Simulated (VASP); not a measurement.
# Atoms in SnPt

SnPt, hexagonal, space group P6₃/mmc (No. 194), with a = 4.142 Å and c = 5.478 Å. Cell and atoms were relaxed with r²SCAN in VASP.

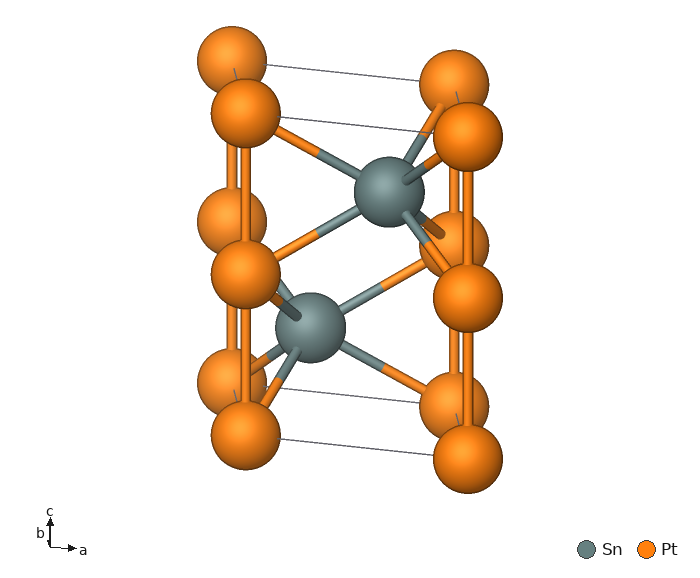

Around each Sn lie six Pt, 2.76 Å away. Around each Pt lie six Sn and two Pt, 2.74–2.76 Å away.

With 2 formula units in a cell of 81.4 Å³ the density is 12.81 g/cm³.

Cost of the run (VASP, cell relaxation, r2SCAN, SnPt, 4 atoms, k-mesh 12×12×8, cutoff 450 eV): 5.3 min of wall time on 8 MPI ranks of AMD EPYC 7R43 (Zen 3), shared host.
